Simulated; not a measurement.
# Sb: crystal structure

Sb (space group Pm3̄m, No. 221), a = 3.061 Å. The picture shows the structure after relaxing cell and atoms with PBEsol.

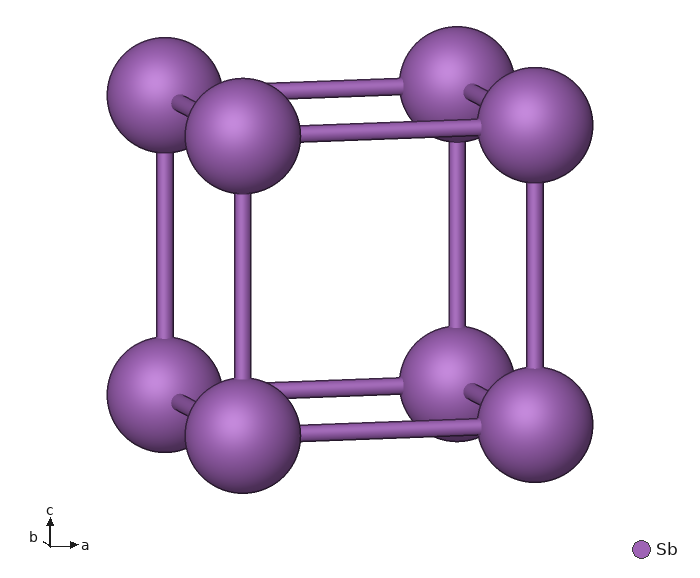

Each Sb has six Sb neighbours, 3.06 Å away, at the corners of a regular octahedron. Taken together, the bonds run through the whole crystal in three dimensions.

The conventional cell holds 1 formula unit in 28.7 Å³, which makes a density of 7.05 g/cm³. Sb normally takes another structure (R3̄m).

The run (cell relaxation, PBEsol, Sb, 1 atom, k-mesh 12×12×12, cutoff 420 eV) took 2 s on 4 threads of Arm Neoverse V2, shared host.
